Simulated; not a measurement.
## Run report: HSe$_{12}$, geometry relaxation (part 1 of 3)

- system: HSe$_{12}$ (13 atoms in the cell)
- method: DFT PBE+D3(BJ), scalar-relativistic, plane waves, PAW, no spin polarisation

The structure derives from an entry of the Crystallography Open Database. It belongs to a series of runs on one base structure; here: 1 H put on empty site 1 of 4 host cells, relaxed. Figures and captions count atoms from 1; the log counts them from 0 in places.

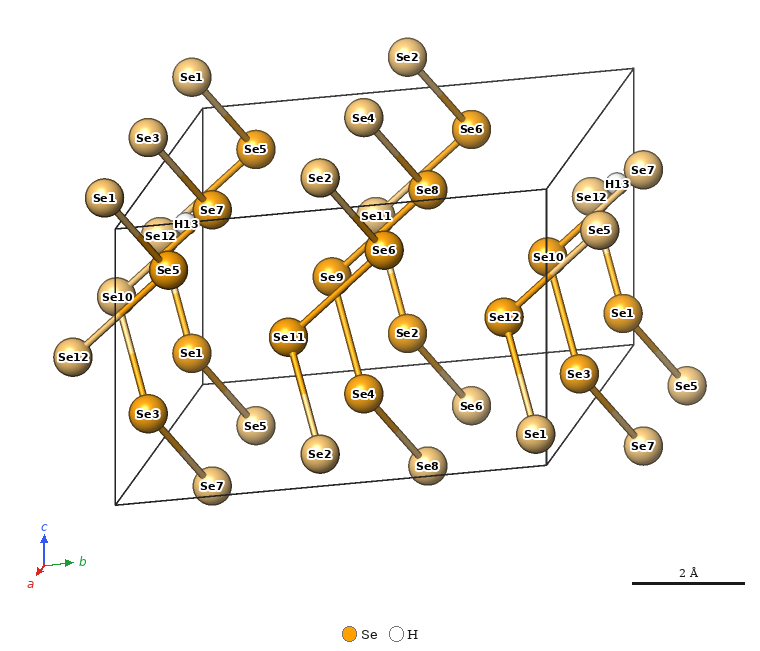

The starting structure (ball-and-stick view of the cell of the calculation, seen slightly off an axis; neighbours outside the cell are drawn fainter; atoms are numbered from 1 in the order of the input).

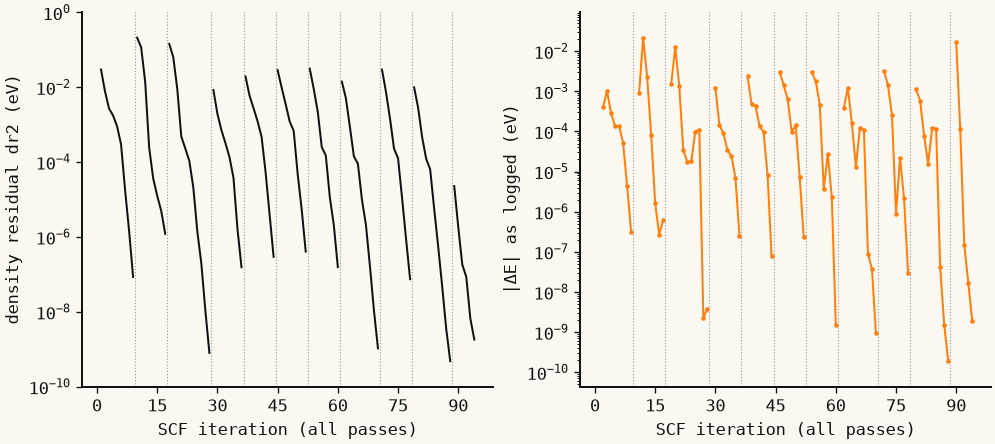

Convergence of the self-consistent field: density residual dr2 and size of the energy change against the SCF iteration. The dotted lines part the SCF passes of the relaxation: geometry steps, rejected trials and re-solves on a re-selected basis. The 11 passes take 6 to 11 iterations each, 94 in all.

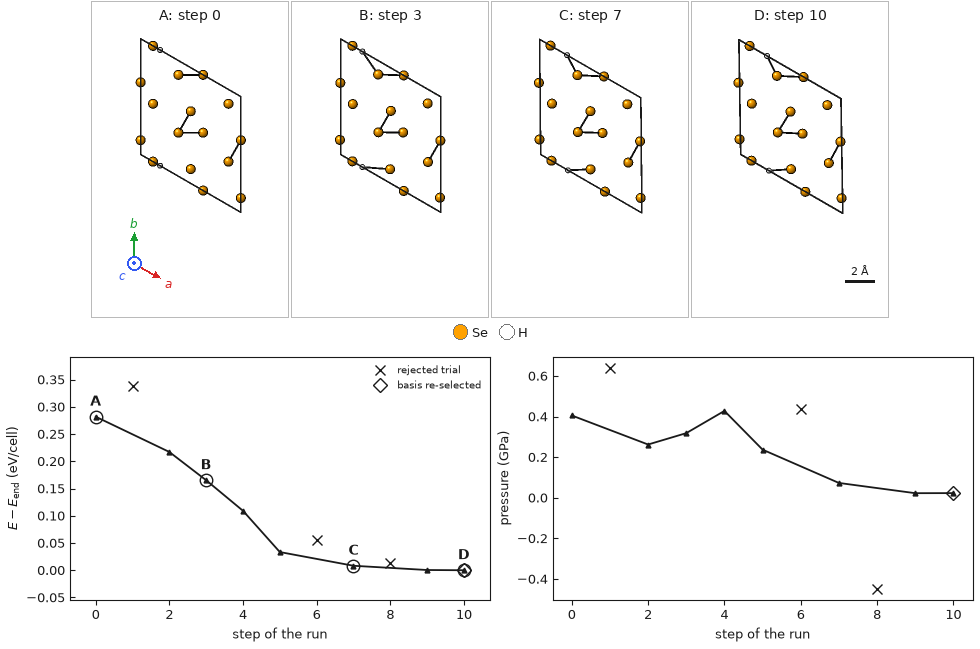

Frames of the relaxation (ball-and-stick view of the cell of the calculation, along the c axis) above the curves, on which the letters mark them (the first geometry is step 0 here and step 1 in the log).

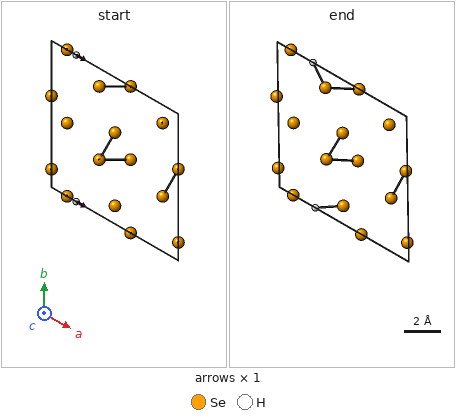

Before (left) and after (right) the relaxation, at one scale (ball-and-stick view of the cell of the calculation, along the c axis). The pink arrows give the displacements (without the part carried along by the change of the cell), at true length. The largest move relative to the cell is that of H13, 0.68 Å. Largest moves by element: H 0.68 Å, Se 0.14 Å. Cell: a 8.146 → 8.298 Å (+1.9 %), b 8.146 → 8.076 Å (−0.9 %), c 5.125 → 5.189 Å (+1.2 %), α 90.0° → 89.7°, γ 120.0° → 120.9°. Volume +1.3 %. Among the contacts that change: Se10–H13 2.331 → 1.810 Å, Se3–Se10 2.439 → 2.518 Å, Se5–Se12 2.439 → 2.485 Å, Se2–Se11 2.439 → 2.485 Å. Among the angles that change: Se7–Se3–Se10 103.6° → 97.2°. The space group stays C2 (No. 5). After 9 geometry steps the energy has fallen by 0.281 eV per cell of the calculation. Largest force component: 0.53 eV/Å at the start, 0.027 eV/Å at the end. The pressure goes from 0.41 to 0.02 GPa. The line search rejected the trial steps at points 1, 6, 8 (counted from 0) and went back. A last SCF at the same geometry on a re-selected plane-wave basis shifts the energy by −0.4 meV per cell of the calculation. (Atoms are counted from 1 in the order of the input.)

The input and output of the run follow.

**The input**
```yaml
crystal:
  lattice:
    - [8.1455456494, -1.0e-10, 0.0]
    - [-4.0727728247, 7.0542494601, 0.0]
    - [0.0, 0.0, 5.1252413188]
  atoms:
    - { symbol: Se, position: [0.1234257811, 0.0, 0.1666666667] }
    - { symbol: Se, position: [0.1234257811, 0.5, 0.1666666667] }
    - { symbol: Se, position: [0.6234257811, 0.0, 0.1666666667] }
    - { symbol: Se, position: [0.6234257811, 0.5, 0.1666666667] }
    - { symbol: Se, position: [0.0, 0.1234257811, 0.8333333333] }
    - { symbol: Se, position: [0.0, 0.6234257811, 0.8333333333] }
    - { symbol: Se, position: [0.5, 0.1234257811, 0.8333333333] }
    - { symbol: Se, position: [0.5, 0.6234257811, 0.8333333333] }
    - { symbol: Se, position: [0.3765742189, 0.3765742189, 0.5] }
    - { symbol: Se, position: [0.3765742189, 0.8765742189, 0.5] }
    - { symbol: Se, position: [0.8765742189, 0.3765742189, 0.5] }
    - { symbol: Se, position: [0.8765742189, 0.8765742189, 0.5] }
    - { symbol: H, position: [0.1944444444, 0.0, 0.6666666667] }
basis:
  ecutwfc: 420
kpoints:
  mp_grid: { grid: [3, 3, 4] }
hamiltonian:
  xc: pbe
  dispersion: d3bj
scf:
  occupations: { method: gaussian, width: 0.1 }
output:
  forces: true
  stress: true
  eigenvalues: true
relax:
  adjacent_minimum: "off"
  f_tol: 0.0325
  max_steps: 70
  cell: { stress_tol: 0.24 }
```

Run as:
```bash
dft run input.yaml --threads 2 --pin off --max-ram 5120MiB --backend cpu --events-out ev --progress --plain --runs-dir out
```

**What the program printed**
```
Engine: dft, x86_64-unknown-linux-gnu
Pseudopotentials: kind: paw
Pseudopotential: Se, paw, valence charge 16, recommended cutoff 420 eV (normal), Se.paw
Pseudopotential: H, paw, valence charge 1, recommended cutoff 420 eV (normal), H.paw
Functional definition: PBE
  parameter kappa = 0.804
  parameter beta = 0.06672455060314922
  exchange = pbe_x(kappa = kappa, mu = beta*pi^2/3)
  correlation = pbe_c(beta = beta)
Crystal: 13 atoms, lattice volume = 294.500 Å³
Basis set: ecut = 420 eV, 5723 PW (Γ), exchange–correlation on 120×120×72 points (8 copies of the dense FFT grid, shifted against one another)
Bands: 116, of which v1, the nominal top of the filled ones, is band 97 counted from 1 (96 counted from 0)
Symmetry: 2 space group operations
Space group: C2 (ITA 5), of the structure as read, at distance tolerance 6.7e-5 Å
k-points: 14 of 36 (time reversal used)
Non-local potential: Se, projectors of the file, l = 0: 2, l = 1: 2, l = 2: 3, l = 3: 1
Non-local potential: H, projectors of the file, l = 0: 2, l = 1: 1
PAW form: soft (Blöchl's): semilocal exchange-correlation on the pseudo side does not see the compensation charge
PAW one-centre angular grid: Se, 590 points (default); XC on 64 Gauss nodes
PAW one-centre angular grid: H, 110 points (default); XC on 64 Gauss nodes
Initial density: superposition of atomic densities (neutral atoms: chi_scale 0, normalization atom), corrected by the library's trained network
Initial wavefunctions: pseudopotential atomic-orbital guess
Functional: x = pbe(κ = 0.804, μ = 0.2195149727645171), c = pbe(β = 0.06672455060314922)
SCF iter   1: F=—  HF=-65646.521987 eV  |F-HF|=—  |Δ(HF+E_count)|=         —  Δρ=2.70e-3  dr2=2.98e-2  ethr=1.77e-3  ⟨swp⟩=5.9  Hψ=5870  notcnv=0  defer=29
preconditioner: auto → LDOS  [metal: Δε(μ)=0.073 eV  Ē_g=10.162 eV  σ=0.100 eV  W_gap=0.35  n_scr=70 (ndim 8)  ℏωp=18.5 eV  f_vac=0.041  D(μ)=4.90/eV (n_scr^D=26)  β→1.0]
SCF iter   2: F=—  HF=-65646.521587 eV  |F-HF|=—  |Δ(HF+E_count)|=   4.00e-4  Δρ=1.26e-3  dr2=7.70e-3  ethr=1.54e-5  ⟨swp⟩=2.0  Hψ=2376  notcnv=0  defer=34
SCF iter   3: F=—  HF=-65646.520567 eV  |F-HF|=—  |Δ(HF+E_count)|=   1.02e-3  Δρ=7.91e-4  dr2=2.70e-3  ethr=3.99e-6  ⟨swp⟩=2.7  Hψ=2775  notcnv=0  defer=34
SCF iter   4: F=—  HF=-65646.520279 eV  |F-HF|=—  |Δ(HF+E_count)|=   2.88e-4  Δρ=6.08e-4  dr2=1.76e-3  ethr=1.40e-6  ⟨swp⟩=2.0  Hψ=1821  notcnv=0  defer=34
SCF iter   5: F=—  HF=-65646.520143 eV  |F-HF|=—  |Δ(HF+E_count)|=   1.36e-4  Δρ=4.45e-4  dr2=9.10e-4  ethr=9.11e-7  ⟨swp⟩=1.8  Hψ=1528  notcnv=0  defer=34
SCF iter   6: F=—  HF=-65646.520006 eV  |F-HF|=—  |Δ(HF+E_count)|=   1.37e-4  Δρ=2.35e-4  dr2=2.95e-4  ethr=4.71e-7  ⟨swp⟩=2.0  Hψ=1769  notcnv=0  defer=34
SCF iter   7: F=—  HF=-65646.519953 eV  |F-HF|=—  |Δ(HF+E_count)|=   5.30e-5  Δρ=6.17e-5  dr2=1.79e-5  ethr=1.53e-7  ⟨swp⟩=2.0  Hψ=1803  notcnv=0  defer=34
SCF iter   8: F=—  HF=-65646.519957 eV  |F-HF|=—  |Δ(HF+E_count)|=   4.38e-6  Δρ=1.67e-5  dr2=1.45e-6  ethr=9.28e-9  ⟨swp⟩=2.0  Hψ=1827  notcnv=0  defer=34
SCF iter   9: F=-65646.519958 eV  HF=-65646.519958 eV  |F-HF|=3.07e-8  |Δ(HF+E_count)|=   3.20e-7  Δρ=5.03e-6  dr2=8.49e-8  ethr=5.18e-11  ⟨swp⟩=8.6  Hψ=8035  notcnv=0
SCF 1 converged in 9 iterations: F = -65646.519958 eV  dr2 = 8.49e-8
  greatest PAW one-centre occupation: 1.000 electrons in one spin orbital (limit 2), on the Se atom at site 0 (counted from 0), in its partial waves of l = 2
relax step   1: F+E_penalty+E_count = -65646.51995761 eV  Δ(F+E_penalty+E_count) = +0.000e0 eV  max|allowed force component| = 5.285e-1 eV/Å  Δτ_max = 0.0000 Å  P = +0.405 GPa  Ω = 294.500 Å³  (9 SCF iters, dr2 threshold 1.00e-7 eV, accepted)
Crystal: 13 atoms, lattice volume = 292.827 Å³
Basis set: ecut = 420 eV, 5685 PW (Γ), exchange–correlation on 120×120×72 points (8 copies of the dense FFT grid, shifted against one another)
Initial density: handed on by an earlier stage of this run
Initial wavefunctions: those handed on with the density
iter 1 solved again at ethr=1.10e-4 eV; its pass at ethr=3.10e-3 eV (dr2=2.13e-1 eV) is discarded
SCF iter   1: F=—  HF=-65646.486577 eV  |F-HF|=—  |Δ(HF+E_count)|=         —  Δρ=9.03e-3  dr2=2.11e-1  ethr=1.10e-4  ⟨swp⟩=1.9  Hψ=6647  notcnv=0
preconditioner: auto → LDOS  [metal: Δε(μ)=0.043 eV  Ē_g=10.162 eV  σ=0.100 eV  W_gap=0.24  n_scr=70 (ndim 8)  ℏωp=18.5 eV  f_vac=0.039  D(μ)=3.78/eV (n_scr^D=20)  β→1.0]
SCF iter   2: F=—  HF=-65646.487505 eV  |F-HF|=—  |Δ(HF+E_count)|=   9.28e-4  Δρ=3.94e-3  dr2=1.17e-1  ethr=1.09e-4  ⟨swp⟩=3.2  Hψ=3224  notcnv=0
SCF iter   3: F=—  HF=-65646.465823 eV  |F-HF|=—  |Δ(HF+E_count)|=   2.17e-2  Δρ=1.17e-3  dr2=1.41e-2  ethr=6.05e-5  ⟨swp⟩=2.0  Hψ=2241  notcnv=0  defer=12
SCF iter   4: F=—  HF=-65646.463510 eV  |F-HF|=—  |Δ(HF+E_count)|=   2.31e-3  Δρ=2.65e-4  dr2=2.43e-4  ethr=7.31e-6  ⟨swp⟩=2.0  Hψ=1965  notcnv=0  defer=12
SCF iter   5: F=—  HF=-65646.463592 eV  |F-HF|=—  |Δ(HF+E_count)|=   8.21e-5  Δρ=9.02e-5  dr2=3.66e-5  ethr=1.26e-7  ⟨swp⟩=2.0  Hψ=2664  notcnv=0  defer=12
SCF iter   6: F=—  HF=-65646.463594 eV  |F-HF|=—  |Δ(HF+E_count)|=   1.63e-6  Δρ=5.01e-5  dr2=1.26e-5  ethr=1.90e-8  ⟨swp⟩=2.0  Hψ=2201  notcnv=0  defer=12
SCF iter   7: F=—  HF=-65646.463594 eV  |F-HF|=—  |Δ(HF+E_count)|=   2.69e-7  Δρ=3.19e-5  dr2=4.96e-6  ethr=6.55e-9  ⟨swp⟩=1.9  Hψ=1772  notcnv=0  defer=12
SCF iter   8: F=-65646.463592 eV  HF=-65646.463593 eV  |F-HF|=8.47e-7  |Δ(HF+E_count)|=   6.27e-7  Δρ=1.67e-5  dr2=1.21e-6  ethr=6.74e-10  ⟨swp⟩=3.6  Hψ=6166  notcnv=0
SCF 2 converged in 8 iterations: F = -65646.463592 eV  dr2 = 1.21e-6
[... from here on the iterations of each SCF are left out, up to the last one ...]
relax step   2: F+E_penalty+E_count = -65646.46359205 eV  Δ(F+E_penalty+E_count) = +5.637e-2 eV  max|allowed force component| = 3.444e-1 eV/Å  Δτ_max = 0.1756 Å  P = +0.641 GPa  Ω = 292.827 Å³  energy of the carried Pulay correction = +1.590e-4 eV  (8 SCF iters, dr2 threshold 1.30e-6 eV, rejected (line search))
Crystal: 13 atoms, lattice volume = 294.580 Å³
preconditioner: auto → LDOS  [metal: Δε(μ)=0.025 eV  Ē_g=10.146 eV  σ=0.100 eV  W_gap=0.14  n_scr=70 (ndim 8)  ℏωp=18.5 eV  f_vac=0.039  D(μ)=4.15/eV (n_scr^D=26)  β→1.0]
SCF 3 converged in 11 iterations: F = -65646.584708 eV  dr2 = 7.97e-10
relax step   3: F+E_penalty+E_count = -65646.58470764 eV  Δ(F+E_penalty+E_count) = -6.475e-2 eV  max|allowed force component| = 3.820e-1 eV/Å  Δτ_max = 0.0852 Å  P = +0.262 GPa  Ω = 294.580 Å³  energy of the carried Pulay correction = -7.580e-6 eV  (11 SCF iters, accepted)
Crystal: 13 atoms, lattice volume = 294.341 Å³
preconditioner: auto → LDOS  [metal: Δε(μ)=0.114 eV  Ē_g=10.145 eV  σ=0.100 eV  W_gap=0.50  n_scr=70 (ndim 8)  ℏωp=18.5 eV  f_vac=0.038  D(μ)=4.23/eV (n_scr^D=26)  β→1.0]
SCF 4 converged in 8 iterations: F = -65646.636630 eV  dr2 = 1.55e-7
relax step   4: F+E_penalty+E_count = -65646.63662965 eV  Δ(F+E_penalty+E_count) = -5.192e-2 eV  max|allowed force component| = 3.387e-1 eV/Å  Δτ_max = 0.0990 Å  P = +0.318 GPa  Ω = 294.341 Å³  energy of the carried Pulay correction = +1.509e-5 eV  (8 SCF iters, dr2 threshold 1.30e-6 eV, accepted)
Crystal: 13 atoms, lattice volume = 294.755 Å³
preconditioner: auto → LDOS  [metal: Δε(μ)=0.015 eV  Ē_g=10.153 eV  σ=0.100 eV  W_gap=0.08  n_scr=70 (ndim 8)  ℏωp=18.5 eV  f_vac=0.038  D(μ)=4.93/eV (n_scr^D=26)  β→1.0]
SCF 5 converged in 8 iterations: F = -65646.692704 eV  dr2 = 2.94e-7
relax step   5: F+E_penalty+E_count = -65646.69270364 eV  Δ(F+E_penalty+E_count) = -5.607e-2 eV  max|allowed force component| = 2.417e-1 eV/Å  Δτ_max = 0.1466 Å  P = +0.428 GPa  Ω = 294.755 Å³  energy of the carried Pulay correction = -2.419e-5 eV  (8 SCF iters, dr2 threshold 1.30e-6 eV, accepted)
Crystal: 13 atoms, lattice volume = 297.044 Å³
Basis set: ecut = 420 eV, 5771 PW (Γ), exchange–correlation on 120×120×72 points (8 copies of the dense FFT grid, shifted against one another)
preconditioner: auto → LDOS  [metal: Δε(μ)=0.081 eV  Ē_g=10.150 eV  σ=0.100 eV  W_gap=0.39  n_scr=70 (ndim 8)  ℏωp=18.4 eV  f_vac=0.040  D(μ)=4.29/eV (n_scr^D=26)  β→1.0]
SCF 6 converged in 8 iterations: F = -65646.768389 eV  dr2 = 4.06e-7
relax step   6: F+E_penalty+E_count = -65646.76838903 eV  Δ(F+E_penalty+E_count) = -7.569e-2 eV  max|allowed force component| = 2.260e-1 eV/Å  Δτ_max = 0.1933 Å  P = +0.237 GPa  Ω = 297.044 Å³  energy of the carried Pulay correction = -2.400e-4 eV  (8 SCF iters, dr2 threshold 1.30e-6 eV, accepted)
```

Timing: the PBE+D3(BJ) cell relaxation behind this (13 atoms in its input) took 2.7 min on 2 threads of Intel Xeon 6975P-C (Granite Rapids), with a peak memory of 1.1 GiB. The machine was shared with other jobs. The program was a development build.
